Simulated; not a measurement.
**Single-point calculation of ScAl**

- system: ScAl (interface cell, 8 atoms in the cell)
- method: DFT, PBE, plane waves, PAW, Ueff = 8 eV on Sc d, no spin polarisation

The structure derives from a Materials Project entry. Figures and captions count atoms from 1; the log counts them from 0 in places.

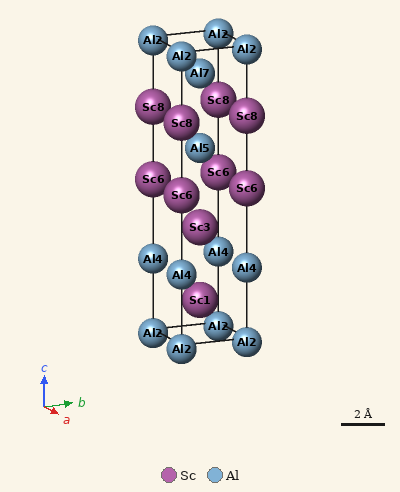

*The input geometry (spheres-only view of the cell of the calculation, seen slightly off an axis; atoms are numbered from 1 in the order of the input).*

Input
```yaml
crystal:
  lattice:
    - [3.3790994162, 0.0, 0.0]
    - [0.0, 3.3790994162, 0.0]
    - [0.0, 0.0, 14.3132980844]
  atoms:
    - { symbol: Sc, position: [0.5, 0.5, 0.1150673211] }
    - { symbol: Al, position: [0.0, 0.0, -0.0138533861] }
    - { symbol: Sc, position: [0.5, 0.5, 0.3631511514] }
    - { symbol: Al, position: [0.0, 0.0, 0.2408492144] }
    - { symbol: Al, position: [0.5, 0.5, 0.6341507856] }
    - { symbol: Sc, position: [0.0, 0.0, 0.5118488486] }
    - { symbol: Al, position: [0.5, 0.5, 0.8888533861] }
    - { symbol: Sc, position: [0.0, 0.0, 0.7599326789] }
basis:
  ecutwfc: 420
kpoints:
  mp_grid: { grid: [16, 16, 6] }
hamiltonian:
  xc: pbe
  hubbard: { sites: [{ species: Sc, l: d, u_eff: 8.0 }], double_counting: amf }
scf:
  occupations: { method: gaussian, width: 0.1 }
output:
  forces: true
  eigenvalues: true
  stress: true
```

Hardware: 2 threads of Intel Xeon (Emerald Rapids), 32 GiB of memory available, shared host.

Launch command:
```bash
dft run input.yaml --threads 2 --pin off --max-ram 5120MiB --backend cpu --events-out ev --progress --plain --runs-dir out
```

What the program printed
```
Sc: projections on atomic orbitals take those of the free atom [Ne] 3s2 3p6 3d1 4s2, of charge +0.00 (hamiltonian.pseudopotentials.projection_atoms); the dataset's partial waves leave at most 3.7e-7 of an orbital's norm unspanned inside its sphere
Al: projections on atomic orbitals take those of the free atom [Ne] 3s2 3p1, of charge +0.00 (hamiltonian.pseudopotentials.projection_atoms); the dataset's partial waves leave at most 3.3e-8 of an orbital's norm unspanned inside its sphere
Engine: dft, x86_64-unknown-linux-gnu
Pseudopotentials: kind: paw
Pseudopotential: Sc, paw, valence charge 11, recommended cutoff 420 eV (normal), Sc.paw
Pseudopotential: Al, paw, valence charge 3, recommended cutoff 420 eV (normal), Al.paw
Functional definition: PBE
  parameter kappa = 0.804
  parameter beta = 0.06672455060314922
  exchange = pbe_x(kappa = kappa, mu = beta*pi^2/3)
  correlation = pbe_c(beta = beta)
Crystal: 8 atoms, lattice volume = 163.434 Å³
Basis set: ecut = 420 eV, 3199 PW (Γ), exchange–correlation on 48×48×192 points (8 copies of the dense FFT grid, shifted against one another)
Bands: 36, of which v1, the nominal top of the filled ones, is band 28 counted from 1 (27 counted from 0)
Symmetry: 16 space group operations
Space group: P4/nmm (ITA 129), of the structure as read, at distance tolerance 5.5e-5 Å
k-points: 180 of 1536
Non-local potential: Sc, projectors of the file, l = 0: 3, l = 1: 2, l = 2: 3, l = 3: 1
Non-local potential: Al, projectors of the file, l = 0: 2, l = 1: 2, l = 2: 1
PAW form: soft (Blöchl's): semilocal exchange-correlation on the pseudo side does not see the compensation charge
PAW one-centre angular grid: Sc, 590 points (default); XC on 64 Gauss nodes
PAW one-centre angular grid: Al, 110 points (default); XC on 64 Gauss nodes
Initial density: superposition of atomic densities (chi_scale 0.1, normalization cell, long waves of neutral atoms under a Hubbard term (reshape's long-wave potential 0.44 eV rms, cloud 2.91 Å wide))
Initial wavefunctions: pseudopotential atomic-orbital guess
Functional: x = pbe(κ = 0.804, μ = 0.2195149727645171), c = pbe(β = 0.06672455060314922)
SCF iter   1: F=—  HF=-10696.020674 eV  |F-HF|=—  |Δ(HF+E_count)|=         —  Δρ=2.41e-2  dr2=9.65e0  ethr=3.10e-3  ⟨swp⟩=5.7  Hψ=28324  notcnv=0
preconditioner: auto → Kerker (q_TF=auto, 2.282 Å⁻¹)  [metal: Δε(μ)=0.003 eV  Ē_g=3.871 eV  σ=0.100 eV  W_gap=0.02  n_scr=38 (ndim 8)  ℏωp=14.2 eV  f_vac=0.000  D(μ)=8.51/eV (n_scr^D=84)]
SCF iter   2: F=—  HF=-10695.797658 eV  |F-HF|=—  |Δ(HF+E_count)|=   2.23e-1  Δρ=1.58e-2  dr2=7.92e-1  ethr=3.10e-3  ⟨swp⟩=2.8  Hψ=9634  notcnv=0  defer=273
SCF iter   3: F=—  HF=-10695.749662 eV  |F-HF|=—  |Δ(HF+E_count)|=   4.80e-2  Δρ=1.19e-2  dr2=2.59e0  ethr=1.41e-3  ⟨swp⟩=3.1  Hψ=11828  notcnv=0  defer=260
SCF iter   4: F=—  HF=-10695.733068 eV  |F-HF|=—  |Δ(HF+E_count)|=   1.66e-2  Δρ=4.11e-3  dr2=4.54e-2  ethr=1.41e-3  ⟨swp⟩=2.6  Hψ=10026  notcnv=0  defer=244
SCF iter   5: F=—  HF=-10695.826791 eV  |F-HF|=—  |Δ(HF+E_count)|=   9.37e-2  Δρ=5.03e-3  dr2=9.24e-2  ethr=8.11e-5  ⟨swp⟩=2.5  Hψ=10245  notcnv=0  defer=245
SCF iter   6: F=—  HF=-10696.057128 eV  |F-HF|=—  |Δ(HF+E_count)|=   2.30e-1  Δρ=7.41e-3  dr2=2.98e-1  ethr=8.11e-5  ⟨swp⟩=3.3  Hψ=14871  notcnv=0  defer=267  recentre
SCF iter   7: F=—  HF=-10695.884164 eV  |F-HF|=—  |Δ(HF+E_count)|=   1.73e-1  Δρ=5.32e-3  dr2=1.09e-1  ethr=8.11e-5  ⟨swp⟩=3.0  Hψ=12787  notcnv=0  defer=260
SCF iter   8: F=—  HF=-10696.024719 eV  |F-HF|=—  |Δ(HF+E_count)|=   1.41e-1  Δρ=4.53e-3  dr2=3.44e-2  ethr=8.11e-5  ⟨swp⟩=3.0  Hψ=13260  notcnv=0  defer=260
SCF iter   9: F=—  HF=-10696.154524 eV  |F-HF|=—  |Δ(HF+E_count)|=   1.30e-1  Δρ=5.61e-3  dr2=5.05e-1  ethr=6.14e-5  ⟨swp⟩=3.1  Hψ=13596  notcnv=0  defer=273  recentre
SCF iter  10: F=—  HF=-10696.145494 eV  |F-HF|=—  |Δ(HF+E_count)|=   9.03e-3  Δρ=6.15e-3  dr2=6.69e-1  ethr=6.14e-5  ⟨swp⟩=2.0  Hψ=8181  notcnv=0  defer=267
SCF iter  11: F=—  HF=-10696.239530 eV  |F-HF|=—  |Δ(HF+E_count)|=   9.40e-2  Δρ=3.75e-3  dr2=1.62e-1  ethr=6.14e-5  ⟨swp⟩=2.9  Hψ=13091  notcnv=0  defer=265
SCF iter  12: F=—  HF=-10696.292995 eV  |F-HF|=—  |Δ(HF+E_count)|=   5.35e-2  Δρ=5.51e-3  dr2=4.57e-1  ethr=6.14e-5  ⟨swp⟩=2.8  Hψ=11421  notcnv=0  defer=275  recentre
SCF iter  13: F=—  HF=-10696.330252 eV  |F-HF|=—  |Δ(HF+E_count)|=   3.73e-2  Δρ=4.08e-3  dr2=2.29e-1  ethr=6.14e-5  ⟨swp⟩=2.3  Hψ=8755  notcnv=0  defer=267
SCF iter  14: F=—  HF=-10696.399423 eV  |F-HF|=—  |Δ(HF+E_count)|=   6.92e-2  Δρ=3.50e-3  dr2=6.62e-2  ethr=6.14e-5  ⟨swp⟩=2.9  Hψ=13785  notcnv=0  defer=275
SCF iter  15: F=—  HF=-10696.453582 eV  |F-HF|=—  |Δ(HF+E_count)|=   5.42e-2  Δρ=3.83e-3  dr2=2.18e-2  ethr=6.14e-5  ⟨swp⟩=3.2  Hψ=14147  notcnv=0  defer=281
SCF iter  16: F=—  HF=-10696.436778 eV  |F-HF|=—  |Δ(HF+E_count)|=   1.68e-2  Δρ=3.44e-3  dr2=3.16e-2  ethr=3.89e-5  ⟨swp⟩=3.3  Hψ=15446  notcnv=0  defer=293
SCF iter  17: F=—  HF=-10696.525969 eV  |F-HF|=—  |Δ(HF+E_count)|=   8.92e-2  Δρ=1.64e-3  dr2=4.37e-3  ethr=3.89e-5  ⟨swp⟩=3.2  Hψ=14799  notcnv=0  defer=305
SCF iter  18: F=—  HF=-10696.530876 eV  |F-HF|=—  |Δ(HF+E_count)|=   4.91e-3  Δρ=1.17e-3  dr2=6.58e-3  ethr=7.80e-6  ⟨swp⟩=2.1  Hψ=9071  notcnv=0  defer=304
SCF iter  19: F=—  HF=-10696.533012 eV  |F-HF|=—  |Δ(HF+E_count)|=   2.14e-3  Δρ=9.75e-4  dr2=5.54e-3  ethr=7.80e-6  ⟨swp⟩=1.9  Hψ=7047  notcnv=0  defer=304
SCF iter  20: F=—  HF=-10696.534339 eV  |F-HF|=—  |Δ(HF+E_count)|=   1.33e-3  Δρ=6.11e-4  dr2=1.74e-3  ethr=7.80e-6  ⟨swp⟩=2.6  Hψ=12302  notcnv=0  defer=304
SCF iter  21: F=—  HF=-10696.536113 eV  |F-HF|=—  |Δ(HF+E_count)|=   1.77e-3  Δρ=4.64e-4  dr2=1.37e-3  ethr=3.11e-6  ⟨swp⟩=2.9  Hψ=12207  notcnv=0  defer=305
SCF iter  22: F=—  HF=-10696.536480 eV  |F-HF|=—  |Δ(HF+E_count)|=   3.67e-4  Δρ=1.72e-4  dr2=1.62e-4  ethr=2.46e-6  ⟨swp⟩=2.0  Hψ=8245  notcnv=0  defer=311
SCF iter  23: F=—  HF=-10696.536562 eV  |F-HF|=—  |Δ(HF+E_count)|=   8.21e-5  Δρ=6.71e-5  dr2=8.77e-6  ethr=2.89e-7  ⟨swp⟩=2.2  Hψ=11416  notcnv=0  defer=311
SCF iter  24: F=—  HF=-10696.536586 eV  |F-HF|=—  |Δ(HF+E_count)|=   2.39e-5  Δρ=1.43e-5  dr2=5.06e-7  ethr=1.57e-8  ⟨swp⟩=2.8  Hψ=11788  notcnv=0  defer=313
SCF iter  25: F=-10696.536586 eV  HF=-10696.536586 eV  |F-HF|=7.58e-8  |Δ(HF+E_count)|=   7.27e-8  Δρ=5.04e-6  dr2=9.91e-8  ethr=1.79e-10  ⟨swp⟩=10.6  Hψ=35765  notcnv=0
SCF 1 converged in 25 iterations: F = -10696.536586 eV  dr2 = 9.91e-8
  greatest PAW one-centre occupation: 0.998 electrons in one spin orbital (limit 2), on the Sc atom at site 7 (counted from 0), in its partial waves of l = 0
```

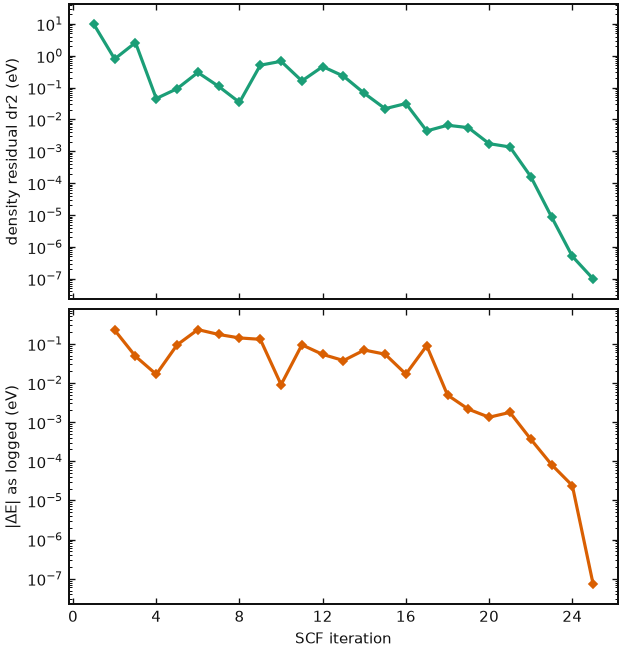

*Convergence of the self-consistent field: density residual dr2 and size of the energy change against the SCF iteration.*

The residual falls unevenly and jumps up by a factor of two or more 5 times on the way down.

```
SCF converged after 25 iterations
Free energy (F): -10696.536586 eV
Harris-Foulkes:  -10696.536586 eV  (|F-HF|=7.58e-8)
Internal energy: -10696.522591 eV  (E = F + TS)
E sigma→0 (E₀):  -10696.529588 eV
Entropy (-TS):   -0.013995 eV (-1.749 meV/atom)
Fermi energy:    8.588181 eV
--- Per-component energies (eV) ---
  E_band       = -629.107349
  E_kinetic    = 1140.662946
  E_local      = -4228.881099  (includes V_loc(G=0)·N_el)
  E_nonlocal   = 385.846671
  E_hartree    = 1601.594167
  E_xc         = -575.535522
  E_vxc        = -631.422638  (∫ρ·V_xc dr)
  E_hubbard    = -6.062250  (on-site DFT+U / exact-exchange correction)
  E_vhub       = -12.124262  (the Hubbard potential's part of the band-sum identity)
  E_paw        = -5696.509770  (= ΣΔE_a)
  E_vpaw       = -486.360844  (= ΣTr[D̂ρ^β])
  E_aug_tail   = 0.000032  (compensation charges beyond the density's cutoff)
  E_ewald      = -3317.637766
  E_smearing   = -0.013995  (= −TS)
  E_closure    = 0.000000  (closes the sum)
  Σ components = -10696.536586   (vs F -10696.536586, Δ=0.00e0)
DFT+U double counting: amf (around mean field; hamiltonian.hubbard.double_counting)
--- Forces (eV/Å), atoms counted from 1 ---
  atom   1  Sc     0.00000000     0.00000000    -0.58460255
  atom   2  Al    -0.00000000     0.00000000     0.16606571
  atom   3  Sc    -0.00000000     0.00000000     0.15723294
  atom   4  Al     0.00000000     0.00000000    -0.01410229
  atom   5  Al    -0.00000000     0.00000000     0.01410229
  atom   6  Sc     0.00000000     0.00000000    -0.15723294
  atom   7  Al     0.00000000     0.00000000    -0.16606571
  atom   8  Sc    -0.00000000     0.00000000     0.58460255
  max |Σ_I F_I| component: 1.11e-16 eV/Å
--- Stress (GPa, compression-positive) ---
        0.678860       0.000000      -0.000000
        0.000000       0.678860      -0.000000
       -0.000000       0.000000       5.617226
  P = ⅓ Tr σ = 2.3250 GPa (23.250 kbar)
--- Band table (eV; the first three rows and the last of 180) ---
  k-point 0: bands = ["-40.6794", "-40.6793", "-39.2531", "-39.1965", "-19.3414", "-19.3414", "-19.3414", "-19.3414", "-19.2022", "-19.2007", "-18.6491", "-18.4520", "-17.6233", "-17.6233", "-17.5125", "-17.5125", "-0.3821", "1.4073", "1.5472", "3.8233", "4.8022", "5.3153", "6.8122", "7.1907", "7.3785", "9.2242", "9.2252", "9.2252", "9.4880", "9.5664", "9.5664", "9.6339", "11.5115", "11.5115", "11.5816", "11.8502"]
  k-point 1: bands = ["-40.6795", "-40.6792", "-39.2531", "-39.1965", "-19.3414", "-19.3414", "-19.3414", "-19.3414", "-19.2021", "-19.2008", "-18.6491", "-18.4520", "-17.6233", "-17.6233", "-17.5125", "-17.5125", "-0.3816", "1.3489", "1.6203", "3.7321", "4.9592", "5.3153", "6.7707", "6.8122", "7.7782", "9.1706", "9.2255", "9.2255", "9.4914", "9.5656", "9.5656", "9.6302", "11.5271", "11.5271", "11.5686", "11.8502"]
  k-point 2: bands = ["-40.6796", "-40.6791", "-39.2531", "-39.1965", "-19.3414", "-19.3414", "-19.3414", "-19.3414", "-19.2020", "-19.2009", "-18.6491", "-18.4520", "-17.6233", "-17.6233", "-17.5125", "-17.5125", "-0.3804", "1.2835", "1.7168", "3.5848", "5.3115", "5.3153", "6.2761", "6.8122", "8.1997", "9.0205", "9.2263", "9.2263", "9.4987", "9.5639", "9.5639", "9.6220", "11.5446", "11.5630", "11.5630", "11.8503"]
  k-point 179: bands = ["-40.6522", "-40.6522", "-39.1934", "-39.1934", "-19.4823", "-19.4823", "-19.4822", "-19.4822", "-19.1619", "-19.1619", "-18.5127", "-18.5127", "-17.8048", "-17.8048", "-17.6320", "-17.6320", "5.0194", "5.0194", "5.3526", "5.3526", "6.4781", "6.4781", "6.6146", "6.6146", "6.8445", "6.8445", "7.7649", "7.7649", "8.3317", "8.3317", "9.4877", "9.4877", "9.9929", "9.9929", "10.4065", "10.4065"]
Occupation matrices written to [file]
```

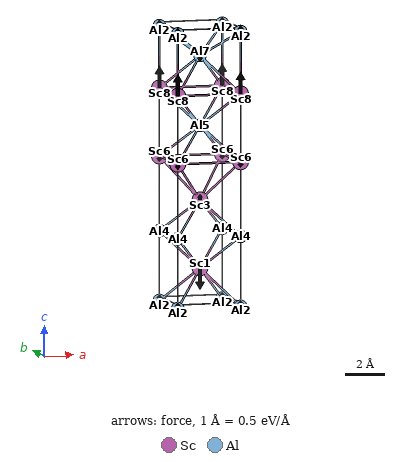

*Forces on the atoms as black arrows (ball-and-stick view of the cell of the calculation, seen at an oblique angle; atoms are numbered from 1 in the order of the input); the smallest are left out.*

The largest act on Sc1, Sc8 (0.58 eV/Å). The geometry is not a stationary point of this energy.

Summary

- outcome: converged
- electrons treated: 56
- free energy: −10696.5366 eV
- Fermi energy: 8.588 eV
- gap on the k-point mesh: none (metallic)
- largest force (length of the vector): 0.585 eV/Å
- wall time: 59 s (CPU time 1.9 min)
- peak memory: 1.9 GiB

Notes

Settings chosen away from the usual ones: hamiltonian.hubbard set to {"sites": [{"species": "Sc", "l": "d", "u_eff": 8.0}], "double_counting": "amf"}.
